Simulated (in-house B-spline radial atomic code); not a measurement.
**Run report: Sc¹⁷⁺, RPA and GW calculation**

System: Sc¹⁷⁺, configuration [He] 2s2.
Method: RPA, second-order and SOSEX correlation energies and G0W0 (contour deformation) on a non-relativistic mean field, all electrons, B-spline basis (in-house B-spline radial atomic code).

**Input file**
```
Z = 21
electrons = 4.0
configuration = [He] 2s2
hamiltonian = nr
method = oep
lmax = 9
spin_polarised = False
box_radius = 4.58
intervals = 62
ion_configuration = [He] 2s1
```

Hardware: 1 thread of Arm Neoverse N1, 98 GiB of memory available, shared host.

The run was one of a batch that the task file lists, launched with:
```bash
python <driver script> task.json out
```

The program writes its results to a structured record and prints no log; tables and figures of this report are taken from that record.

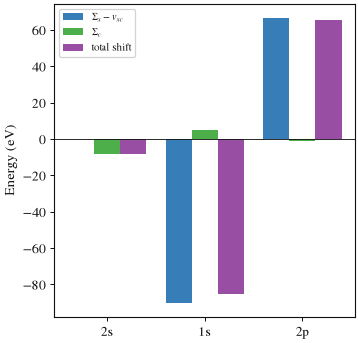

*Parts of the G₀W₀ correction to each level for Sc¹⁷⁺ ([He] 2s²). All-electron spherical atom, non-relativistic, exchange-only OEP start, no spin-orbit coupling, Breit or QED terms; computed with a B-spline radial code. The quasi-particle equation is solved at full frequency; levels of low quasi-particle weight Z are left out. Σ columns are in eV, and Σc holds an estimate for the angular momenta beyond the basis.*

G₀W₀ moves the highest occupied level, 2s, from −1199.5 to −1207.8 eV (renormalisation factor Z = 0.94). The empty level 2p goes from −1154.4 to −1088.7 eV.

```csv
Level,Mean field (eV),Σx − vxc (eV),Σc (eV),Z,G₀W₀ (eV)
2s,−1199.5,0.0,−8.4,0.94,−1207.8
1s,−5346.2,−89.9,4.9,0.99,−5431.3
2p,−1154.4,66.6,−1.0,0.99,−1088.7
```

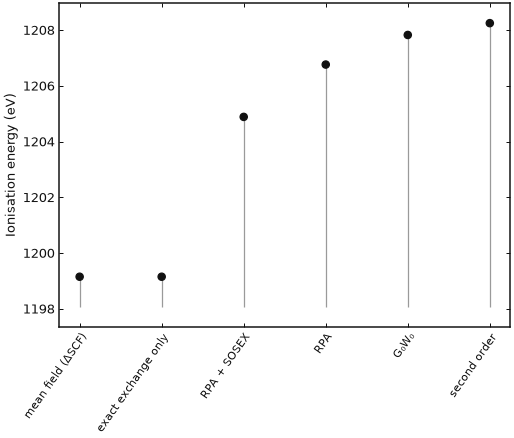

*Ionisation energy of Sc¹⁷⁺ ([He] 2s² → [He] 2s). Differences of total energies, each species on its own start, beside the G₀W₀ level.*

```tsv
Method	Ionisation energy (eV)
mean field (ΔSCF)	1199.15
exact exchange only	1199.15
second order	1208.25
RPA	1206.76
RPA + SOSEX	1204.88
G₀W₀	1207.82
```

The values run from 1199.15 eV (mean field (ΔSCF) and exact exchange only) to 1208.25 eV (second order).

**Summary**

- outcome: converged
- mean-field total energy: −519.07042 hartree
- total energy with exact exchange alone: −519.07042 hartree
- exact exchange energy: −16.60806 hartree
- RPA correlation, extrapolated in the angular momentum of the empty orbitals: −0.51827 hartree
- RPA correlation, as summed: −0.51795 hartree
- direct second-order term: −0.76670 hartree
- second-order exchange term: 0.37949 hartree
- SOSEX term: 0.25590 hartree
- wall time: 2.7 s

**Notes**

To bear in mind: relativity is absent.
